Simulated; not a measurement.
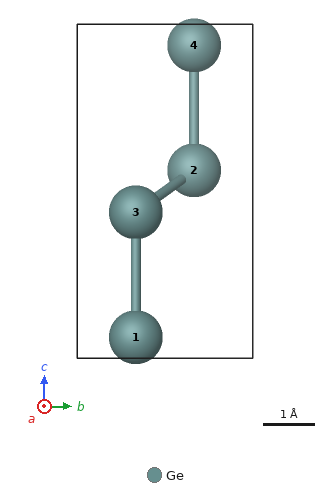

*The input geometry (ball-and-stick view of the cell of the calculation, along the a axis; atoms are numbered from 1 in the order of the input).*

## Single-point calculation, with input and output: Ge

- system: Ge (4 atoms in the cell)
- method: DFT PBE, scalar-relativistic, plane waves, PAW; levels and slopes on a dense k mesh at the converged density, no spin polarisation

The structure derives from a Materials Project entry. Figures and captions count atoms from 1; the log counts them from 0 in places.

The input
```yaml
crystal:
  lattice:
    - [3.99758584, 0.0, 0.0]
    - [-1.99879292, 3.46201089, 0.0]
    - [0.0, 0.0, 6.59937795]
  atoms:
    - { symbol: Ge, position: [0.66666667, 0.33333333, 0.06290125] }
    - { symbol: Ge, position: [0.33333333, 0.66666667, 0.56290125] }
    - { symbol: Ge, position: [0.66666667, 0.33333333, 0.43709875] }
    - { symbol: Ge, position: [0.33333333, 0.66666667, 0.93709875] }
basis:
  ecutwfc: 420
kpoints:
  mp_grid: { grid: [12, 12, 6] }
hamiltonian:
  xc: pbe
scf:
  occupations: { method: gaussian, width: 0.05 }
output:
  forces: true
  eigenvalues: true
  eigenstates:
    nscf_kmesh: { grid: [30, 30, 16] }
    top_band: c6
    de_dk: true
    localisation: false
  stress: true
checkpoint:
  write: ck
  compress: false
  write_wavefunctions: false
  write_every: 100000
```

Machine: 1 thread of Intel Xeon (Sapphire Rapids), 16 GiB of memory available, shared host.

Run as:
```bash
dft run input.yaml --threads 1 --pin off --max-ram 3072MiB --backend cpu --events-out ev --progress --plain --runs-dir out
```

The program's output
```
Engine: dft, x86_64-unknown-linux-gnu
Pseudopotentials: kind: paw
Pseudopotential: Ge, paw, valence charge 14, recommended cutoff 420 eV (normal), Ge.paw
Functional definition: PBE
  parameter kappa = 0.804
  parameter beta = 0.06672455060314922
  exchange = pbe_x(kappa = kappa, mu = beta*pi^2/3)
  correlation = pbe_c(beta = beta)
Crystal: 4 atoms, lattice volume = 91.333 Å³
Basis set: ecut = 420 eV, 1763 PW (Γ), exchange–correlation on 54×54×90 points (8 copies of the dense FFT grid, shifted against one another)
Bands: 34, of which v1, the nominal top of the filled ones, is band 28 counted from 1 (27 counted from 0)
Symmetry: 24 space group operations
Space group: P63/mmc (ITA 194), of the structure as read, at distance tolerance 4.5e-5 Å
k-points: 76 of 864
Non-local potential: Ge, projectors of the file, l = 0: 2, l = 1: 2, l = 2: 3, l = 3: 1
PAW form: soft (Blöchl's): semilocal exchange-correlation on the pseudo side does not see the compensation charge
PAW one-centre angular grid: Ge, 590 points (default); XC on 64 Gauss nodes
Initial density: superposition of atomic densities (neutral atoms: chi_scale 0, normalization atom), corrected by the library's trained network
Initial wavefunctions: pseudopotential atomic-orbital guess
Functional: x = pbe(κ = 0.804, μ = 0.2195149727645171), c = pbe(β = 0.06672455060314922)
SCF iter   1: F=—  HF=-17179.830548 eV  |F-HF|=—  |Δ(HF+E_count)|=         —  Δρ=1.15e-3  dr2=1.45e-3  ethr=1.77e-3  ⟨swp⟩=6.1  Hψ=9904  notcnv=0  defer=1
preconditioner: auto → Kerker (q_TF=auto, 2.515 Å⁻¹)  [metal: Δε(μ)=0.012 eV  Ē_g=22.574 eV  σ=0.050 eV  W_gap=0.14  n_scr=22 (ndim 8)  ℏωp=29.1 eV  f_vac=0.070  D(μ)=0.15/eV (n_scr^D=0)]
SCF iter   2: F=—  HF=-17179.828908 eV  |F-HF|=—  |Δ(HF+E_count)|=   1.64e-3  Δρ=9.70e-4  dr2=8.48e-4  ethr=2.59e-6  ⟨swp⟩=2.0  Hψ=4752  notcnv=0  defer=1
SCF iter   3: F=—  HF=-17179.828744 eV  |F-HF|=—  |Δ(HF+E_count)|=   1.64e-4  Δρ=5.77e-4  dr2=4.19e-4  ethr=1.51e-6  ⟨swp⟩=2.0  Hψ=3998  notcnv=0  defer=1
SCF iter   4: F=—  HF=-17179.828814 eV  |F-HF|=—  |Δ(HF+E_count)|=   7.04e-5  Δρ=2.87e-4  dr2=4.17e-5  ethr=7.47e-7  ⟨swp⟩=2.0  Hψ=4607  notcnv=0  defer=1
SCF iter   5: F=—  HF=-17179.828663 eV  |F-HF|=—  |Δ(HF+E_count)|=   1.51e-4  Δρ=9.32e-5  dr2=5.08e-6  ethr=7.45e-8  ⟨swp⟩=2.0  Hψ=4553  notcnv=0  defer=1
SCF iter   6: F=—  HF=-17179.828665 eV  |F-HF|=—  |Δ(HF+E_count)|=   1.54e-6  Δρ=2.18e-5  dr2=2.90e-7  ethr=9.07e-9  ⟨swp⟩=2.0  Hψ=4607  notcnv=0  defer=2
SCF iter   7: F=—  HF=-17179.828665 eV  |F-HF|=—  |Δ(HF+E_count)|=   1.49e-7  Δρ=1.12e-5  dr2=9.29e-8  ethr=5.18e-10  ⟨swp⟩=2.0  Hψ=2972  notcnv=0  defer=2
SCF iter   8: F=—  HF=-17179.828665 eV  |F-HF|=—  |Δ(HF+E_count)|=   1.29e-8  Δρ=3.92e-6  dr2=1.03e-8  ethr=1.66e-10  ⟨swp⟩=2.0  Hψ=4607  notcnv=0  defer=2
SCF iter   9: F=—  HF=-17179.828665 eV  |F-HF|=—  |Δ(HF+E_count)|=   1.12e-9  Δρ=1.14e-6  dr2=6.05e-10  ethr=1.84e-11  ⟨swp⟩=2.0  Hψ=4607  notcnv=0  defer=2
SCF iter  10: F=—  HF=-17179.828665 eV  |F-HF|=—  |Δ(HF+E_count)|=  1.89e-10  Δρ=1.67e-7  dr2=2.30e-11  ethr=1.08e-12  ⟨swp⟩=2.0  Hψ=4607  notcnv=0  defer=2
SCF iter  11: F=-17179.828665 eV  HF=-17179.828665 eV  |F-HF|=7.28e-12  |Δ(HF+E_count)|=  7.28e-12  Δρ=1.84e-8  dr2=4.33e-13  ethr=1.00e-12  ⟨swp⟩=8.0  Hψ=11343  notcnv=0
SCF 1 converged in 11 iterations: F = -17179.828665 eV  dr2 = 4.33e-13
  greatest PAW one-centre occupation: 0.998 electrons in one spin orbital (limit 2), on the Ge atom at site 3 (counted from 0), in its partial waves of l = 2
```

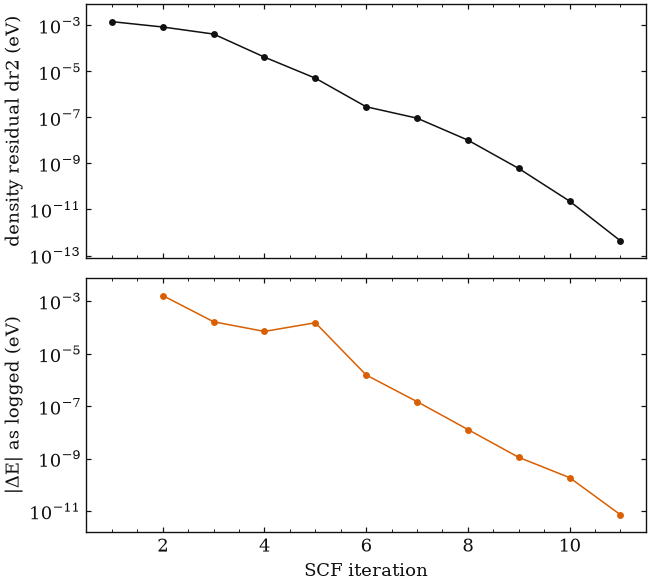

*Convergence of the self-consistent field: density residual dr2 and size of the energy change against the SCF iteration.*

The residual falls at every step.

```
NSCF: frozen V_eff on 819 k-points
SCF converged after 11 iterations
Free energy (F): -17179.828665 eV
Harris-Foulkes:  -17179.828665 eV  (|F-HF|=7.28e-12)
Internal energy: -17179.828474 eV  (E = F + TS)
E sigma→0 (E₀):  -17179.828570 eV
Entropy (-TS):   -0.000190 eV (-0.048 meV/atom)
Fermi energy:    8.522879 eV
--- Per-component energies (eV) ---
  E_band       = -602.385239
  E_kinetic    = 445.963674
  E_local      = -9920.701733  (includes V_loc(G=0)·N_el)
  E_nonlocal   = 1674.306827
  E_hartree    = 4354.324749
  E_xc         = -302.317175
  E_vxc        = -258.503923  (∫ρ·V_xc dr)
  E_paw        = -8079.680692  (= ΣΔE_a)
  E_vpaw       = -1252.100992  (= ΣTr[D̂ρ^β])
  E_aug_tail   = 0.001446  (compensation charges beyond the density's cutoff)
  E_ewald      = -5351.725572
  E_smearing   = -0.000190  (= −TS)
  E_closure    = -0.000000  (closes the sum)
  Σ components = -17179.828665   (vs F -17179.828665, Δ=0.00e0)
--- Forces (eV/Å), atoms counted from 1 ---
  atom   1  Ge    -0.00000000    -0.00000000     0.00776699
  atom   2  Ge    -0.00000000     0.00000000     0.00776699
  atom   3  Ge     0.00000000    -0.00000000    -0.00776699
  atom   4  Ge     0.00000000     0.00000000    -0.00776699
  max |Σ_I F_I| component: 2.78e-17 eV/Å
--- Stress (GPa, compression-positive) ---
        2.923072       0.000000       0.000000
        0.000000       2.923072       0.000000
        0.000000       0.000000       2.865472
  P = ⅓ Tr σ = 2.9039 GPa (29.039 kbar)
--- Band table (eV; the first three rows and the last of 76) ---
  k-point 0: bands = ["-16.3649", "-16.3649", "-16.3268", "-16.3267", "-16.3267", "-16.3138", "-16.3017", "-16.3017", "-16.2496", "-16.2496", "-16.1255", "-16.1255", "-16.1120", "-16.0963", "-16.0920", "-16.0920", "-16.0744", "-16.0744", "-16.0444", "-16.0444", "-4.2579", "-2.2189", "0.9091", "7.0373", "7.0373", "8.3564", "8.4372", "8.5073", "8.6344", "8.6344", "10.7795", "10.7795", "11.2651", "13.0627"]
  k-point 1: bands = ["-16.3630", "-16.3630", "-16.3312", "-16.3312", "-16.3256", "-16.3143", "-16.2968", "-16.2968", "-16.2531", "-16.2531", "-16.1228", "-16.1228", "-16.1113", "-16.0977", "-16.0944", "-16.0944", "-16.0717", "-16.0717", "-16.0462", "-16.0462", "-4.1745", "-2.4835", "1.3424", "6.8252", "7.1109", "7.1109", "8.4575", "8.4575", "8.5265", "9.6818", "10.9574", "10.9574", "11.3549", "12.8701"]
  k-point 2: bands = ["-16.3576", "-16.3576", "-16.3401", "-16.3401", "-16.3226", "-16.3160", "-16.2865", "-16.2865", "-16.2623", "-16.2623", "-16.1161", "-16.1161", "-16.1091", "-16.1012", "-16.1002", "-16.1002", "-16.0655", "-16.0655", "-16.0510", "-16.0510", "-3.9272", "-3.0134", "2.3742", "5.2198", "7.3256", "7.3256", "8.0701", "8.0701", "8.7902", "9.6821", "11.3713", "11.3713", "12.4154", "12.4154"]
  k-point 75: bands = ["-16.3805", "-16.3805", "-16.3576", "-16.3576", "-16.2921", "-16.2921", "-16.2278", "-16.2278", "-16.2038", "-16.2038", "-16.1869", "-16.1869", "-16.1519", "-16.1519", "-16.1209", "-16.1209", "-16.0476", "-16.0476", "-16.0218", "-16.0218", "-1.1584", "-1.1584", "0.3600", "0.3600", "4.2428", "4.2428", "6.4943", "6.4943", "9.7695", "9.7695", "12.6480", "12.6480", "14.3084", "14.3084"]
--- Fermi surface from the table of eigenstates, both spin states counted (twice the sheets' area in a run without spin) ---
  How far the three rows differ hints at the mesh's error and does not bound it.
  reading                E - E_F (eV)   area (Å⁻²)  resistivity times mean free path along x, y, z (Ω·m²), under one mean free path over the surface
  by tetrahedra                0.0741        0.188  1.4314e-13  1.4314e-13  2.2260e-13
  by the states' slopes        0.0626        0.473  5.4021e-14  5.4021e-14  1.0681e-13
  on every second point  not read: on its mesh, or on one of the eight of every second point, the electrons fill whole bands (an insulator's do; a metal wants a denser output.eigenstates.nscf_kmesh)
```

Key numbers

| quantity | value |
| --- | --- |
| outcome | converged |
| space group (tolerance 0.01 Å) | P6₃/mmc (194) |
| electrons treated | 56 |
| free energy | −17179.8287 eV |
| Fermi energy | 8.523 eV |
| pressure | 2.90 GPa |
| largest force (length of the vector) | 0.008 eV/Å |
| wall time | 59 s |
| peak memory | 1.3 GiB |
